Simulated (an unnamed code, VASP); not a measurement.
**GaP: VASP beside the unnamed code**

Wanted: the spread between two codes on one cell, functional and k mesh. The cell comes out of the VASP series on this material, whose earlier steps may have relaxed, scaled or displaced it; both programs get it as it stands.

Calculated with the unnamed code; plane waves, with VASP 6.6.1 beside it; relaxation of cell and atoms at BLYP.

## 1. Starting point

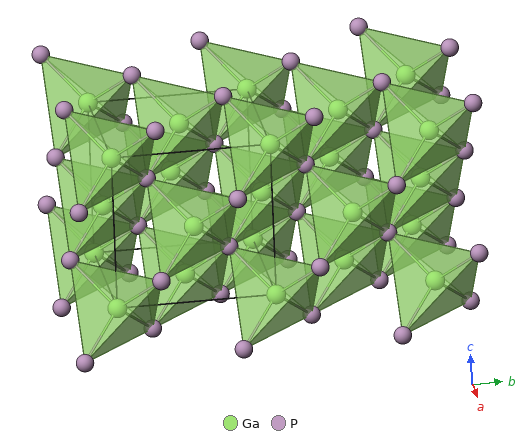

The starting structure, seen slightly off an axis (gallium green, phosphorus pink). 1×2×1 cells are drawn. This picture shows the conventional cell, with its axes. Some periodic images of atoms are drawn too.

Coordinates:

```cif
data_structure
_symmetry_space_group_name_H-M 'P 1'
_symmetry_Int_Tables_number 1
_cell_length_a 3.9599
_cell_length_b 3.9599
_cell_length_c 3.9599
_cell_angle_alpha 60.000
_cell_angle_beta 60.000
_cell_angle_gamma 60.000
_cell_volume 43.91
loop_
_atom_site_label
_atom_site_type_symbol
_atom_site_fract_x
_atom_site_fract_y
_atom_site_fract_z
_atom_site_occupancy
Ga1 Ga 0.00000 0.00000 0.00000 1
P2 P 0.75000 0.75000 0.75000 1
```

## 2. VASP: relaxation of cell and atoms, BLYP

The relaxed volume is the usual yardstick between codes: its relative difference is about their pressure difference at one cell divided by the bulk modulus.

Lines of VASP's logs that name or quote its potential files are left out.

File INCAR:

```
SYSTEM = GaP
PREC = Accurate
ENCUT = 450
EDIFF = 1E-06
NELM = 100
ISMEAR = 0
SIGMA = 0.03
LREAL = .FALSE.
ALGO = Normal
GGA = B5
ALDAX = 1
AGGAX = 1
AGGAC = 1
ALDAC = 0
NBANDS = 15
LORBIT = 11
LWAVE = .FALSE.
LCHARG = .FALSE.
KPAR = 4
IBRION = 2
NSW = 50
ISIF = 3
EDIFFG = -0.004
```

File POSCAR:

```
GaP
1.0
    0.0000000000      2.8000860622      2.8000860622
    2.8000860622      0.0000000000      2.8000860622
    2.8000860622      2.8000860622      0.0000000000
Ga P
1 1
Direct
    0.0000000000      0.0000000000      0.0000000000
    0.7500000000      0.7500000000      0.7500000000
```

File KPOINTS:

```
Automatic mesh
0
Gamma
8 8 8
0 0 0
```

The projector-augmented-wave data sets are Ga_d and P (PBE family, release 64).

On the command line:

```
> mpirun -np 4 vasp_std
```

Numbers of over 12 decimals in the logs are rounded to 6 here.

The program printed:

```text
[banner, memory and clock lines left out]
running    4 mpi-ranks, on    1 nodes
 distrk:  each k-point on    1 cores,    4 groups
 distr:  one band on    1 cores,    1 groups

 POSCAR found type information on POSCAR GaP
 POSCAR found :  2 types and       2 ions
|                                                                             |
|               ----> ADVICE to this user running VASP <----                  |
|                                                                             |
|     You enforced a specific xc type in the INCAR file but a different       |
|     [... a line on the potential file left out ...]
|     I HOPE YOU KNOW WHAT YOU ARE DOING!                                     |
|                                                                             |

 LDA part: xc-table for (Slater(with rela. corr.)+VWN5), standard interpolation
 POSCAR, INCAR and KPOINTS ok, starting setup
 FFT: planning ... GRIDC
 FFT: planning ... GRID_SOFT
 FFT: planning ... GRID
 WAVECAR not read
 entering main loop
       N       E                     dE             d eps       ncg     rms          rms(c)
DAV:   1     0.747443824138E+02    0.74744E+02   -0.85689E+03   894   0.159E+03
DAV:   2    -0.229519284876E+01   -0.77040E+02   -0.73595E+02   975   0.282E+02
DAV:   3    -0.802515640754E+01   -0.57300E+01   -0.57090E+01  1108   0.651E+01
DAV:   4    -0.812110867815E+01   -0.95952E-01   -0.95925E-01  1071   0.921E+00
DAV:   5    -0.812339433705E+01   -0.22857E-02   -0.22855E-02  1153   0.119E+00    0.335E+00
DAV:   6    -0.782949280398E+01    0.29390E+00   -0.55829E-01  1304   0.112E+01    0.209E+00
DAV:   7    -0.781018681168E+01    0.19306E-01   -0.10409E-01  1080   0.194E+00    0.104E+00
DAV:   8    -0.781010262465E+01    0.84187E-04   -0.13250E-02  1066   0.150E+00    0.110E-01
DAV:   9    -0.781014482965E+01   -0.42205E-04   -0.15312E-03  1090   0.696E-01    0.559E-02
DAV:  10    -0.781018613623E+01   -0.41307E-04   -0.10671E-04  1129   0.921E-02    0.330E-02
DAV:  11    -0.781021595019E+01   -0.29814E-04   -0.27810E-05   983   0.521E-02    0.351E-03
DAV:  12    -0.781021586447E+01    0.85720E-07   -0.14086E-06   927   0.150E-02
   1 F= -.78102159E+01 E0= -.78102159E+01  d E =-.781022E+01
[...]
2 F= -.78102201E+01 E0= -.78102201E+01  d E =-.420765E-05
[...]
3 F= -.78102199E+01 E0= -.78102199E+01  d E =-.408273E-05
 curvature:  -0.15 expect dE=-0.254E-05 dE for cont linesearch -0.254E-05
 ZBRENT: interpolating
 opt :   0.9170  next Energy=    -7.810220 (dE=-0.451E-05)
 bond charge predicted
       N       E                     dE             d eps       ncg     rms          rms(c)
DAV:   1    -0.781022098650E+01   -0.35332E-06   -0.13627E-05  1087   0.651E-02    0.589E-03
DAV:   2    -0.781022024266E+01    0.74383E-06   -0.15112E-06   493   0.263E-02
   4 F= -.78102202E+01 E0= -.78102202E+01  d E =-.437820E-05
 curvature:  -0.02 expect dE=-0.634E-07 dE for cont linesearch -0.634E-07
 trial: gam=-0.19933 g(F)=  0.376E-45 g(S)=  0.353E-05 ort = 0.486E-05 (trialstep = 0.983E+00)
 search vector abs. value=  0.185E-05
 reached required accuracy - stopping structural energy minimisation
```

From OUTCAR (step 2):

```text
ion  position               nearest neighbor table
   1  0.000  0.000  0.000-   2 2.42   2 2.42   2 2.42   2 2.42
   2  0.750  0.750  0.750-   1 2.42   1 2.42   1 2.42   1 2.42

  LATTYP: Found a face centered cubic cell.
 ALAT       =     5.6001721244

 Subroutine GETGRP returns: Found 24 space group operations
 (whereof 24 operations were pure point group operations)

The static configuration has the point symmetry T_d .

 Found     29 irreducible k-points:

   k-points           NKPTS =     29   k-points in BZ     NKDIM =     29   number of bands    NBANDS=     15

   dimension x,y,z NGX =    28 NGY =   28 NGZ =   28
   dimension x,y,z NGXF=    56 NGYF=   56 NGZF=   56

   ENCUT  =  450.0 eV  33.07 Ry    5.75 a.u.   6.85  6.85  6.85*2*pi/ulx,y,z

   NELECT =      18.0000    total number of electrons

 k-points in reciprocal lattice and weights: Automatic mesh
   0.00000000  0.00000000  0.00000000       0.002
   0.12500000  0.00000000  0.00000000       0.016
   0.25000000  0.00000000  0.00000000       0.016
   0.37500000  0.00000000  0.00000000       0.016
   0.50000000  0.00000000  0.00000000       0.008
   0.12500000  0.12500000  0.00000000       0.012
   0.25000000  0.12500000  0.00000000       0.047
   0.37500000  0.12500000  0.00000000       0.047
   0.50000000  0.12500000  0.00000000       0.047
[...]
-0.37500000  0.50000000  0.12500000       0.023
  -0.25000000  0.50000000  0.25000000       0.012

 average (electrostatic) potential at core
       1 -65.7661       2 -83.9844

 E-fermi :   4.4271

 k-point     1 :       0.0000    0.0000    0.0000
  band No.  band energies     occupation
    ...
      5     -10.1733      2.00000
      6      -7.6330      2.00000
      7       4.2611      2.00000
      8       4.2611      2.00000
      9       4.2611      2.00000
     10       5.3038      0.00000
     11       8.2018      0.00000
     12       8.2018      0.00000
     13       8.2018      0.00000
     14      12.9327      0.00000
    ...

 k-point     2 :       0.1250    0.0000    0.0000
  band No.  band energies     occupation
    ...
      5     -10.1733      2.00000
      6      -7.4534      2.00000
      7       2.6097      2.00000
      8       4.0625      2.00000
      9       4.0625      2.00000
     10       6.1799      0.00000
     11       8.5128      0.00000
     12       8.5128      0.00000
     13       8.6129      0.00000
     14      13.5165      0.00000
    ...

 k-point     3 :       0.2500    0.0000    0.0000
  band No.  band energies     occupation
    ...
      5     -10.1722      2.00000
      6      -6.9462      2.00000
      7       0.5460      2.00000
      8       3.6788      2.00000
      9       3.6788      2.00000
     10       6.1009      0.00000
     11       8.9997      0.00000
     12       8.9997      0.00000
     13      10.2262      0.00000
     14      13.3279      0.00000
    ...

  Total        0.0069815      0.0069815      0.0069815      0.0000000     -0.0000000      0.0000000
  in kB        0.2545888      0.2545888      0.2545888      0.0000000     -0.0000000      0.0000000
  external PRESSURE =       0.2545888 kB  Pullay stress =       0.0000000 kB

  energy-cutoff  :      450.00
  volume of cell :       43.94
      direct lattice vectors                 reciprocal lattice vectors
    -0.000000000  2.800682427  2.800682427    -0.178527917  0.178527917  0.178527917
     2.800682427  0.000000000  2.800682427     0.178527917 -0.178527917  0.178527917
     2.800682427  2.800682427 -0.000000000     0.178527917  0.178527917 -0.178527917

 POSITION                                       TOTAL-FORCE (eV/Angst)
 -----------------------------------------------------------------------------------
      5.60136      2.80068      2.80068        -0.000000     -0.000000     -0.000000
      4.20102      4.20102      4.20102         0.000000      0.000000      0.000000
 -----------------------------------------------------------------------------------
    total drift:                               -0.000001     -0.000001     -0.000001

  FREE ENERGIE OF THE ION-ELECTRON SYSTEM (eV)
  ---------------------------------------------------
  free  energy   TOTEN  =        -7.8102202427 eV

  energy  without entropy=       -7.8102202427  energy(sigma->0) =       -7.81022024

 reached required accuracy - stopping structural energy minimisation

 total charge
# of ion       s       p       d       tot
------------------------------------------
    1        0.871   0.761   9.998  11.629
    2        1.032   1.488   0.000   2.520
--------------------------------------------------
tot          1.903   2.249   9.998  14.149

[... 3 further parts left out ...]
```

## 3. The unnamed code: relaxation of cell and atoms, BLYP

The unnamed code runs on its default PAW (the set named soft_2) files.

The same cell, functional (in two slightly different forms), mesh and smearing now go to the unnamed code, which takes its cutoff from its data sets.

File input.yaml:

```yaml
crystal:
  lattice:
    - [0.0, 2.8000860622, 2.8000860622]
    - [2.8000860622, 0.0, 2.8000860622]
    - [2.8000860622, 2.8000860622, 0.0]
  atoms:
    - { symbol: Ga, position: [0.0, 0.0, 0.0] }
    - { symbol: P, position: [0.75, 0.75, 0.75] }
hamiltonian:
  xc: blyp
  pseudopotentials: { kind: paw }
kpoints:
  mp_grid: { grid: [8, 8, 8] }
scf:
  occupations: { method: gaussian, width: 0.03 }
relax:
  f_tol: 0.01
  max_steps: 60
  cell: { stress_tol: 0.05 }
output:
  forces: true
  stress: true
  write_density: true
  write_potential: true
  elf: true
  volumetric_format: npy
```

On the command line:

```
> dft run input.yaml --threads 4 --pin off --max-ram 9216MiB --backend cpu --events-out ev --progress --plain --runs-dir out
```

The program printed:

```text
Engine: dft, aarch64-unknown-linux-gnu
Pseudopotentials: kind: paw
Pseudopotential: Ga, paw, valence charge 13, recommended cutoff 420 eV (normal), Ga.paw
Pseudopotential: P, paw, valence charge 5, recommended cutoff 420 eV (normal), P.paw
Functional definition: BLYP
  parameter beta = 0.0042
  parameter a = 0.04918
  parameter b = 0.132
  parameter c = 0.2533
  parameter d = 0.349
  exchange = b88_x(beta = beta)
  correlation = lyp_c(a = a, b = b, c = c, d = d)
Crystal: 2 atoms, lattice volume = 43.908 Å³
Basis set: ecut = 420 eV, 869 PW (Γ), exchange–correlation on 54×54×54 points (8 copies of the dense FFT grid, shifted against one another)
Bands: 13, of which v1, the nominal top of the filled ones, is band 9 counted from 1 (8 counted from 0)
Symmetry: 24 space group operations
Space group: F-43m (ITA 216), of the structure as read, at distance tolerance 3.5e-5 Å
k-points: 29 of 512 (time reversal used)
Non-local potential: Ga, projectors of the file, l = 0: 2, l = 1: 2, l = 2: 3, l = 3: 1
Non-local potential: P, projectors of the file, l = 0: 2, l = 1: 2, l = 2: 2
PAW form: soft (Blöchl's): semilocal exchange-correlation on the pseudo side does not see the compensation charge
PAW frozen core: Ga, regenerated for the run's functional, and the local potential with it (the file was generated under x = pbe(κ = 0.804, μ = 0.219515), c = pbe(β = 0.066725))
PAW frozen core: P, regenerated for the run's functional, and the local potential with it (the file was generated under x = pbe(κ = 0.804, μ = 0.219515), c = pbe(β = 0.066725))
PAW one-centre angular grid: Ga, 590 points (default); XC on 64 Gauss nodes
PAW one-centre angular grid: P, 110 points (default); XC on 64 Gauss nodes
Initial density: superposition of atomic densities (neutral atoms: chi_scale 0, normalization atom), corrected by the library's trained network
Initial wavefunctions: pseudopotential atomic-orbital guess
Functional: x = b88, c = lyp
SCF iter   1: F=—  HF=-4553.496528 eV  |F-HF|=—  |Δ(HF+E_count)|=         —  Δρ=5.31e-3  dr2=1.34e-2  ethr=1.77e-3  ⟨swp⟩=6.4  Hψ=2562  notcnv=0
preconditioner: auto → none  [insulator: Δε(μ)=1.037 eV  Ē_g=15.298 eV  σ=0.030 eV  W_gap=1.00  n_scr=14 (ndim 8)  ℏωp=23.8 eV  f_vac=0.023  D(μ)=0.00/eV (n_scr^D=0)  ε∞_Penn≈3.4]
SCF iter   2: F=—  HF=-4553.490827 eV  |F-HF|=—  |Δ(HF+E_count)|=   5.70e-3  Δρ=2.56e-3  dr2=1.43e-3  ethr=7.43e-5  ⟨swp⟩=2.6  Hψ=829  notcnv=0
SCF iter   3: F=—  HF=-4553.490411 eV  |F-HF|=—  |Δ(HF+E_count)|=   4.16e-4  Δρ=6.08e-4  dr2=1.14e-4  ethr=7.94e-6  ⟨swp⟩=2.1  Hψ=578  notcnv=0
SCF iter   4: F=—  HF=-4553.490390 eV  |F-HF|=—  |Δ(HF+E_count)|=   2.14e-5  Δρ=2.11e-4  dr2=1.07e-5  ethr=6.35e-7  ⟨swp⟩=2.0  Hψ=644  notcnv=0
SCF iter   5: F=—  HF=-4553.490394 eV  |F-HF|=—  |Δ(HF+E_count)|=   3.99e-6  Δρ=5.10e-5  dr2=1.14e-6  ethr=5.94e-8  ⟨swp⟩=2.0  Hψ=652  notcnv=0
SCF iter   6: F=-4553.490394 eV  HF=-4553.490393 eV  |F-HF|=5.21e-8  |Δ(HF+E_count)|=   9.12e-8  Δρ=1.84e-5  dr2=6.86e-8  ethr=5.56e-10  ⟨swp⟩=9.4  Hψ=3085  notcnv=0
SCF 1 converged in 6 iterations: F = -4553.490394 eV  dr2 = 6.86e-8
  greatest PAW one-centre occupation: 0.995 electrons in one spin orbital (limit 2), on the Ga atom at site 0 (counted from 0), in its partial waves of l = 2
relax step   1: F+E_penalty+E_count = -4553.49039351 eV  Δ(F+E_penalty+E_count) = +0.000e0 eV  max|allowed force component| = 2.591e-16 eV/Å  Δτ_max = 0.0000 Å  P = -0.075 GPa  Ω = 43.908 Å³  (6 SCF iters, dr2 threshold 1.00e-7 eV, accepted)
[...]
relax step   2: F+E_penalty+E_count = -4553.49041115 eV  Δ(F+E_penalty+E_count) = -1.764e-5 eV  max|allowed force component| = 4.279e-17 eV/Å  Δτ_max = 0.0000 Å  P = -0.023 GPa  Ω = 43.873 Å³  energy of the carried Pulay correction = +6.733e-6 eV  (4 SCF iters, dr2 threshold 1.42e-8 eV, accepted)
[...]
relax step   3: F+E_penalty+E_count = -4553.49039526 eV  Δ(F+E_penalty+E_count) = +1.589e-5 eV  max|allowed force component| = 6.476e-17 eV/Å  Δτ_max = 0.0000 Å  P = -0.023 GPa  Ω = 43.873 Å³  stress off target by 2.28e-2 GPa  SCF on the basis re-selected at this cell (its energy is not comparable with the rows above)  (5 SCF iters)
basis re-selected at this cell: Δ(F+E_penalty+E_count) = +1.589e-5 eV, ΔP = +0.000 GPa vs the last step (what re-selecting the basis moved, of the pressure what is left beyond the Pulay correction that the steps carried, after the strain that the cell walked since its last selection, with what the two solves' SCF thresholds leave and, on support functions, any second-order correction that the steps lacked; it is no m [...]
SCF converged after 5 iterations
Free energy (F): -4553.490395 eV
Harris-Foulkes:  -4553.490395 eV  (|F-HF|=1.46e-11)
Internal energy: -4553.490395 eV  (E = F + TS)
E sigma→0 (E₀):  -4553.490395 eV
Fermi energy:    7.025985 eV
--- Per-component energies (eV) ---
  E_band       = -66.612365
  E_kinetic    = 185.261675
  E_local      = -2253.196463  (includes V_loc(G=0)·N_el)
  E_nonlocal   = 455.493463
  E_hartree    = 1039.737642
  E_xc         = -127.812907
  E_vxc        = -114.440980  (∫ρ·V_xc dr)
  E_paw        = -2575.099387  (= ΣΔE_a)
  E_vpaw       = -419.205380  (= ΣTr[D̂ρ^β])
  E_aug_tail   = -0.000124  (compensation charges beyond the density's cutoff)
  E_ewald      = -1277.906841
  E_core_change = 0.032547  (= ΣΔE_core)
  E_smearing   = -0.000000  (= −TS)
  E_closure    = 0.000000  (closes the sum)
  Σ components = -4553.490395   (vs F -4553.490395, Δ=0.00e0)
--- Forces (eV/Å), atoms counted from 1 ---
  atom   1  Ga    -0.00000000     0.00000000     0.00000000
  atom   2  P     -0.00000000    -0.00000000    -0.00000000
  max |Σ_I F_I| component: 5.55e-17 eV/Å
--- Stress (GPa, compression-positive) ---
       -0.022794      -0.000000      -0.000000
       -0.000000      -0.022794       0.000000
       -0.000000       0.000000      -0.022794
  P = ⅓ Tr σ = -0.0228 GPa (-0.228 kbar)
--- Band table (eV; the first three rows and the last of 29) ---
  k-point 0: bands = [... 5 lower, -5.4007, 6.5072, 6.5072, 6.5072, 7.5439, 10.4396, 10.4396, 10.4396]
  k-point 1: bands = [... 5 lower, -5.2212, 4.8518, 6.3086, 6.3086, 8.4223, 10.7501, 10.7501, 10.8519]
  k-point 2: bands = [... 5 lower, -4.7142, 2.7860, 5.9248, 5.9248, 8.3408, 11.2358, 11.2358, 12.4696]
  k-point 28: bands = [... 5 lower, -2.7652, 0.2528, 3.3694, 3.5257, 10.9637, 11.3201, 12.3947, 12.7935]
--- Relaxed structure (2 steps of the walk, 2 accepted, 1 SCFs on fresh bases) ---
  F+E_penalty+E_count = -4553.49039526 eV   max|allowed force component| = 6.476e-17 eV/Å   (the final SCF, on the basis selected at the relaxed cell)
  cell:  # Å, volume = 43.8726 Å³
    - [0, 2.799332, 2.799332]
    - [2.799332, 0, 2.799332]
    - [2.799332, 2.799332, 0]
  atoms:
    - { symbol: Ga, position: [0, 0, 0] }
    - { symbol: P, position: [0.75, 0.75, 0.75] }
```

Elapsed: 2.8 s, on 4 threads of Arm Neoverse V1, shared host; peak memory 0.34 GiB.

## 4. Comparison

Known differences besides the PAW data sets themselves: both relaxations stop at a tolerance, which leaves soft axes loose, and VASP keeps its plane-wave basis; the cutoff is 420 eV in the unnamed code and 450 eV in VASP; the unnamed code makes its cores anew for this functional, VASP keeps those of its PBE data sets; VASP leaves aspherical gradient terms in its spheres out (LASPH is not set), the unnamed code keeps them; VASP's log shows a relativistic correction to its local exchange, the unnamed code's none; the unnamed code adds a Pulay correction to the stress that steers its cell, VASP none. Total energies have different zeros and are not compared.

The two programs side by side:

| quantity | unnamed code | VASP | difference |
| --- | --- | --- | --- |
| volume (Å³) | 43.87 | 43.94 | -0.14 % |
| edge a after relaxation, in the typed setting (Å) | 3.959 | 3.961 | -0.05 % |

The walks stopped with -0.02 GPa left in the unnamed code and 0.03 GPa in VASP; each walk ends within a tolerance, so the volume difference is uncertain by about these residues over the bulk modulus, most in soft cells.

## 5. Outcome

| Quantity | Value |
| --- | --- |
| difference in volume (relaxation of cell and atoms, BLYP) | -0.14 % |

**Reading.** The difference in volume is -0.14 % (relaxation of cell and atoms, BLYP), within the 1.2 % picked in this series as the mark of a large difference, as far as the stopping tolerances let one tell. Differences of this kind measure data sets and numerical settings, not the functional's error against experiment.

[Lines on the potential files, build, host, timing and source positions are cut from VASP's logs without a mark.]

[Logs are printed without paths, hosts, clocks, repeated set-up lines and the standing remarks that a program may print on its own settings, such as how far it seeks lower states.]

[Hosts, paths, dates, database ids (printed as entryN), source tags and the programs' standing remarks are cut or masked in the printed files.]
